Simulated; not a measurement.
**BN (triplet): correlated methods under varied settings at distance B1–N2 = 1.577 Å**

Aim: run BN (triplet) at one geometry under a spread of methods and options, and see what each costs and gives.

The runs use an electronic-structure code, Gaussian basis; the settings change from run to run.

12 further runs of the same task are left out: 11 that didn't finish, 1 set aside as unsound or not needed.

## Step 1: What is computed

The geometry derives from a PBE0/def2-TZVP stationary point (not a proven minimum). One bond is set to the value named and the two fragments are kept rigid.

2 atoms, charge 0, spin multiplicity 3.

Atoms are counted from 1 here; the program's logs count them from 0.

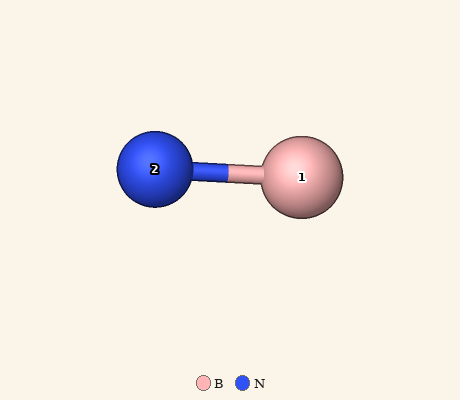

The geometry (boron pink, nitrogen blue); atoms are numbered from 1 in the order of the file.

Geometry (Å):

```
atom   x (Å)   y (Å)   z (Å)
  B1  0.0000  0.0000  0.0000
  N2  0.0000  0.0000  1.5770
```

## Step 2: CASSCF(4,3)/6-31++G**

in.yaml reads:

```yaml
crystal:
  periodic: [false, false, false]
  atoms:
    - {symbol: B, position_ang: [0.000000, 0.000000, 0.000000]}
    - {symbol: N, position_ang: [0.000000, 0.000000, 1.577000]}
basis:
  gaussian: {orbitals: "6-31++G**"}
magnetization: {spin_polarized: false, initial_magnetization: 2}
correlation: {active_space: {window: {electrons: 4, orbitals: 3}, states: [{multiplicity: 3, weights: [0.5, 1, 1]}], root: 2}}
output: {forces: true}
```

Run with:

```bash
> dft run in.yaml --threads 1 --pin off --events-out ev --progress --plain --max-ram 2393MiB
```

The program printed:

```text
Functional definition: HF
  name "HF"
  cite "Fock, Z. Phys. 61, 126 (1930) doi:10.1007/BF01340294"
  parent pbe
  exchange = exact_x
  correlation = 0
598 factors; integrals over basis functions are off by at most 1.6e-7 eV
mean field evaluation 1: about -2146.2045 eV, gradient 1.9e1 eV
mean field evaluation 2: about -2146.2056 eV, gradient 1.9e1 eV
mean field evaluation 4: about -2147.6142 eV, gradient 2.8e0 eV
mean field evaluation 8: about -2147.7179 eV, gradient 5.6e-1 eV
mean field evaluation 16: about -2147.7707 eV, gradient 5.7e-4 eV
mean field evaluation 32: about -2147.7707 eV, gradient 8.1e-5 eV
mean field evaluation 64: about -2141.2019 eV, gradient 1.1e1 eV
mean field evaluation 96: about -2148.0633 eV, gradient 4.4e0 eV
mean field evaluation 128: about -2147.7707 eV, gradient 1.3e-6 eV
mean field -2148.72743178 eV, -78.9642766581 hartree, gradient 1.3e-6 eV, S^2 2.000000; 11 other end points of the search recorded, 0 dependent functions left out
reference -2148.72743178 eV, -78.9642766581 hartree; 7, 5 occupied and 31, 33 virtual orbitals, 598 factors
state -2148.43863862 eV, -78.9536637052 hartree
state -2147.52794854 eV, -78.9201964623 hartree
state -2147.52794854 eV, -78.9201964622 hartree
the calculation of the forces begins
Total energy: -2147.52794854 eV, -78.9201964622 hartree
Atom 0 at     0.000000     0.000000     0.000000 Å, force    -0.000000    -0.000000     4.611233 eV/Å
Atom 1 at     0.000000     0.000000     1.577000 Å, force     0.000000    -0.000000    -4.611233 eV/Å
Dipole moment:    -0.000000     0.000000    -0.312563 e Å
```

Wall time 1.3 s (1 thread of Arm Neoverse V2, shared host).

From the report: 9 determinants; active occupations (of the averaged states) 1.40, 1.40, 1.20.

## Step 3: HF/STO-3G

in.yaml reads:

```yaml
crystal:
  periodic: [false, false, false]
  atoms:
    - {symbol: B, position_ang: [0.000000, 0.000000, 0.000000]}
    - {symbol: N, position_ang: [0.000000, 0.000000, 1.577000]}
basis:
  gaussian: {orbitals: STO-3G}
magnetization: {spin_polarized: true, initial_magnetization: 2}
hamiltonian: {xc: hf}
output: {forces: true, orbitals: {seedname: orbitals}}
```

The command is unchanged.

The program printed:

```text
Functional definition: HF
  name "HF"
  cite "Fock, Z. Phys. 61, 126 (1930) doi:10.1007/BF01340294"
  parent pbe
  exchange = exact_x
  correlation = 0
129 factors; integrals over basis functions are off by at most 2.3e-5 eV
mean field evaluation 1: about -2116.9966 eV, gradient 1.6e1 eV
mean field evaluation 2: about -2117.0158 eV, gradient 1.6e1 eV
mean field evaluation 4: about -2119.2608 eV, gradient 2.2e0 eV
mean field evaluation 8: about -2119.2476 eV, gradient 1.3e0 eV
mean field evaluation 16: about -2119.7916 eV, gradient 2.9e-4 eV
mean field evaluation 32: about -2119.7802 eV, gradient 3.3e-2 eV
mean field evaluation 64: about -2120.3691 eV, gradient 1.7e0 eV
mean field evaluation 96: about -2119.2610 eV, gradient 2.1e0 eV
mean field evaluation 128: about -2111.2963 eV, gradient 1.3e1 eV
mean field -2120.69574313 eV, -77.9341311009 hartree, gradient 8.8e-5 eV, S^2 2.448281; 6 other end points of the search recorded, 0 dependent functions left out
the calculation of the forces begins
reference -2120.69574313 eV, -77.9341311009 hartree; 7, 5 occupied and 3, 5 virtual orbitals, 129 factors
Total energy: -2120.69574313 eV, -77.9341311009 hartree
Atom 0 at     0.000000     0.000000     0.000000 Å, force     0.000015    -0.000000     1.704442 eV/Å
Atom 1 at     0.000000     0.000000     1.577000 Å, force    -0.000015     0.000000    -1.704442 eV/Å
Dipole moment:    -0.080826    -0.000000    -0.149795 e Å
```

Wall time 0.12 s (1 thread of Arm Neoverse V2, shared host).

From the report: ⟨S²⟩ of the determinant 2.448 (pure triplet: 2.00).

## Step 4: MP2 on ROHF/6-31G

in.yaml reads:

```yaml
crystal:
  periodic: [false, false, false]
  atoms:
    - {symbol: B, position_ang: [0.000000, 0.000000, 0.000000]}
    - {symbol: N, position_ang: [0.000000, 0.000000, 1.577000]}
basis:
  gaussian: {orbitals: 6-31G}
magnetization: {spin_polarized: false, initial_magnetization: 2}
hamiltonian: {pseudopotentials: {relativity: scalar}}
correlation: {method: mp2, electrons: valence}
accuracy: high
scf: {lower_state_search: full}
```

The command is unchanged.

The program printed:

```text
Functional definition: HF
  name "HF"
  cite "Fock, Z. Phys. 61, 126 (1930) doi:10.1007/BF01340294"
  parent pbe
  exchange = exact_x
  correlation = 0
420 factors; integrals over basis functions are off by at most 3.5e-9 eV
mean field evaluation 1: about -2146.4449 eV, gradient 1.8e1 eV
mean field evaluation 2: about -2146.4466 eV, gradient 1.8e1 eV
mean field evaluation 4: about -2147.8689 eV, gradient 1.9e0 eV
mean field evaluation 8: about -2147.9488 eV, gradient 3.1e-1 eV
mean field evaluation 16: about -2147.9767 eV, gradient 4.5e-6 eV
mean field evaluation 32: about -2147.9775 eV, gradient 4.1e-2 eV
mean field evaluation 64: about -2140.0643 eV, gradient 3.2e0 eV
mean field evaluation 96: about -2140.6004 eV, gradient 2.9e0 eV
mean field evaluation 128: about -2147.9342 eV, gradient 5.9e-1 eV
mean field evaluation 160: about -2148.8058 eV, gradient 9.0e-6 eV
mean field evaluation 192: about -2122.0152 eV, gradient 7.3e1 eV
mean field evaluation 224: about -2147.9767 eV, gradient 5.4e-5 eV
mean field -2148.80578851 eV, -78.9671562149 hartree, gradient 6.8e-8 eV, S^2 2.000000; 16 other end points of the search recorded, 0 dependent functions left out
mean field evaluation 256: about -2148.9287 eV, gradient 2.1e0 eV
mean field evaluation 288: about -2148.9518 eV, gradient 1.7e0 eV
2 core orbitals not correlated: weight in the atoms' cores, before any rotation towards them, 1.000 or more for the frozen orbitals, at most 0.000 for the correlated occupied ones
reference -2148.80578851 eV, -78.9671562149 hartree; 5, 3 occupied and 11, 13 virtual orbitals, 420 factors
second order -2.45684581 eV of doubles, -0.04815383 eV of singles
Total energy: -2151.31078816 eV, -79.0592132540 hartree
Relativity: scalar
```

Run time: 0.45 s. Hardware: 1 thread of Arm Neoverse V2, shared host.

## Step 5: HF/6-31++G**

in.yaml reads:

```yaml
crystal:
  periodic: [false, false, false]
  atoms:
    - {symbol: B, position_ang: [0.000000, 0.000000, 0.000000]}
    - {symbol: N, position_ang: [0.000000, 0.000000, 1.577000]}
basis:
  gaussian: {orbitals: "6-31++G**"}
magnetization: {spin_polarized: true, initial_magnetization: 2}
hamiltonian: {xc: hf}
output: {forces: true, orbitals: {seedname: orbitals}}
```

Launched as before.

The program printed:

```text
Functional definition: HF
  name "HF"
  cite "Fock, Z. Phys. 61, 126 (1930) doi:10.1007/BF01340294"
  parent pbe
  exchange = exact_x
  correlation = 0
340 factors; integrals over basis functions are off by at most 6.8e-4 eV
mean field evaluation 1: about -2146.1215 eV, gradient 1.7e1 eV
mean field evaluation 2: about -2146.1225 eV, gradient 1.7e1 eV
mean field evaluation 4: about -2147.9859 eV, gradient 2.4e0 eV
mean field evaluation 8: about -2148.1331 eV, gradient 4.5e-1 eV
mean field evaluation 16: about -2148.2006 eV, gradient 2.3e-5 eV
mean field evaluation 32: about -2148.1684 eV, gradient 4.6e-1 eV
mean field evaluation 64: about -2148.8868 eV, gradient 9.6e-2 eV
mean field evaluation 96: about -2148.7729 eV, gradient 2.9e0 eV
mean field evaluation 128: about -2148.1982 eV, gradient 2.3e-1 eV
mean field -2149.00868047 eV, -78.9746123567 hartree, gradient 1.9e-5 eV, S^2 2.337008; 7 other end points of the search recorded, 0 dependent functions left out
the calculation of the forces begins
reference -2149.00868047 eV, -78.9746123567 hartree; 7, 5 occupied and 31, 33 virtual orbitals, 340 factors
Total energy: -2149.00868047 eV, -78.9746123567 hartree
Atom 0 at     0.000000     0.000000     0.000000 Å, force    -0.000000     0.000000     2.704750 eV/Å
Atom 1 at     0.000000     0.000000     1.577000 Å, force     0.000000    -0.000000    -2.704750 eV/Å
Dipole moment:    -0.112738     0.000000    -0.094506 e Å
```

Run time: 0.51 s. Hardware: 1 thread of Arm Neoverse V2, shared host.

From the report: ⟨S²⟩ of the determinant 2.337 (pure triplet: 2.00).

## Step 6: CCSD on ROHF/cc-pVTZ-DK

in.yaml reads:

```yaml
crystal:
  periodic: [false, false, false]
  atoms:
    - {symbol: B, position_ang: [0.000000, 0.000000, 0.000000]}
    - {symbol: N, position_ang: [0.000000, 0.000000, 1.577000]}
basis:
  gaussian: {orbitals: cc-pVTZ-DK}
magnetization: {spin_polarized: false, initial_magnetization: 2}
correlation: {method: ccsd, electrons: outside_noble_gas}
```

Launched as before.

The program printed:

```text
Functional definition: HF
  name "HF"
  cite "Fock, Z. Phys. 61, 126 (1930) doi:10.1007/BF01340294"
  parent pbe
  exchange = exact_x
  correlation = 0
363 factors; integrals over basis functions are off by at most 9.3e-4 eV
mean field evaluation 1: about -2147.8642 eV, gradient 1.8e1 eV
mean field evaluation 2: about -2147.8663 eV, gradient 1.8e1 eV
mean field evaluation 4: about -2149.1520 eV, gradient 2.6e0 eV
mean field evaluation 8: about -2149.2300 eV, gradient 5.5e-1 eV
mean field evaluation 16: about -2149.2519 eV, gradient 1.5e0 eV
mean field evaluation 32: about -2149.2380 eV, gradient 5.2e-1 eV
mean field evaluation 64: about -2149.2868 eV, gradient 8.4e-1 eV
mean field evaluation 96: about -2141.3864 eV, gradient 2.0e-5 eV
mean field evaluation 128: about -2147.9591 eV, gradient 1.2e1 eV
mean field evaluation 160: about -2146.2787 eV, gradient 9.1e-4 eV
mean field evaluation 192: about -2141.3865 eV, gradient 6.3e-2 eV
mean field evaluation 224: about -2144.2640 eV, gradient 7.6e-2 eV
mean field evaluation 256: about -2144.0497 eV, gradient 3.0e-1 eV
mean field evaluation 288: about -2149.1526 eV, gradient 2.6e0 eV
mean field -2150.26961659 eV, -79.0209509047 hartree, gradient 1.4e-6 eV, S^2 2.000000; 12 other end points of the search recorded, 0 dependent functions left out
mean field evaluation 320: about -2149.6509 eV, gradient 5.8e-1 eV
mean field evaluation 352: about -2148.7585 eV, gradient 7.6e0 eV
mean field evaluation 384: about -2150.5079 eV, gradient 5.8e-1 eV
determinant -2150.26961659 eV, -79.0209509047 hartree, with singles and doubles -2156.58462801 eV, -79.2530232939 hartree
determinant -2149.28997114 eV, -78.9849495983 hartree, with singles and doubles -2156.60719744 eV, -79.2538527052 hartree
determinant -2146.27869727 eV, -78.8742873248 hartree, with singles and doubles -2153.96378159 eV, -79.1567089644 hartree
determinant -2144.76824912 eV, -78.8187793791 hartree, with singles and doubles -2152.51218614 eV, -79.1033638155 hartree
determinant -2141.38635824 eV, -78.6944971814 hartree, with singles and doubles -2148.22502408 eV, -78.9458135158 hartree
determinant -2150.26961659 eV, -79.0209509047 hartree, with singles and doubles -2156.49546964 eV, -79.2497467841 hartree
determinant -2149.28997114 eV, -78.9849495983 hartree, with singles and doubles -2156.52661105 eV, -79.2508912097 hartree
2 core orbitals not correlated: weight in the atoms' cores, before any rotation towards them, 1.000 or more for the frozen orbitals, at most 0.000 for the correlated occupied ones
reference -2149.28997114 eV, -78.9849495983 hartree; 5, 3 occupied and 53, 55 virtual orbitals, 363 factors
second order -6.74338506 eV of doubles, -0.12340482 eV of singles
cycle   1  -7.23664605 eV  change   -6.1e-6 eV  update   2.8e-6
WARN: the results are in doubt because among natural orbitals full CI differs from the method by -0.176 eV
Total energy: -2156.52661719 eV, -79.2508914356 hartree
Relativity: scalar
In doubt: among natural orbitals full CI differs from the method by -0.176 eV
```

Run time: 4.3 s. Hardware: 1 thread of Arm Neoverse V2, shared host.

From the report: correlation -7.2366 eV; T1 0.051; largest double amplitude 0.11. The program marks this result as in doubt; its last lines say why.

(Continued in part 2 of 2.)
